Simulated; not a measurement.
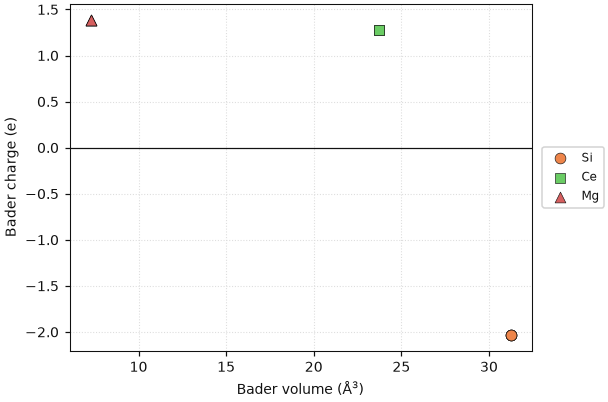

Bader charges of the atoms (positive: electrons lost), against the volumes of their basins.

System: CeMg2Si2, space group P4/mmm, 10 atoms in the cell, a database entry, rescaled.

```cif
data_structure
_symmetry_space_group_name_H-M 'P 1'
_symmetry_Int_Tables_number 1
_cell_length_a 5.9443
_cell_length_b 7.0834
_cell_length_c 7.0834
_cell_angle_alpha 49.617
_cell_angle_beta 65.191
_cell_angle_gamma 65.191
_cell_volume 201.46
loop_
_atom_site_label
_atom_site_type_symbol
_atom_site_fract_x
_atom_site_fract_y
_atom_site_fract_z
_atom_site_occupancy
Mg1 Mg 0.00000 0.50000 0.00000 1
Mg2 Mg 0.50000 0.00000 0.50000 1
Mg3 Mg 0.00000 0.00000 0.50000 1
Mg4 Mg 0.50000 0.50000 0.00000 1
Si1 Si 0.38000 0.12000 0.12000 1
Si2 Si 0.88000 0.62000 0.62000 1
Si3 Si 0.12000 0.38000 0.38000 1
Si4 Si 0.62000 0.88000 0.88000 1
Ce1 Ce 0.00000 0.00000 0.00000 1
Ce2 Ce 0.50000 0.50000 0.50000 1
```

Method: DFT with PBE, PAW plane waves, spin-polarised, 5×5×5 k mesh, 420 eV cutoff, Fermi-Dirac smearing of 0.1 eV.

> Which way does charge flow, and how much?

The Bader charges are Mg +1.39 e, Ce +1.28 e and Si −2.03 e. Summed over the cell, Mg gives up most (5.6 e) and Si takes most (8.1 e).

> Which atoms take the most room?

Si has the largest basins, 31.2 Å³ on average, and Mg the smallest, 7.3 Å³.

The run may have settled in a state above the lowest, so this need not be the ground state.

The run behind this (10 atoms in its input) took 94 s (wall time) on 2 threads (processor not recorded). Command: `dft run input.yaml --threads 2 --pin off --max-ram 5120MiB --backend cpu --events-out ev --progress --plain --runs-dir out`. The program was a development build.
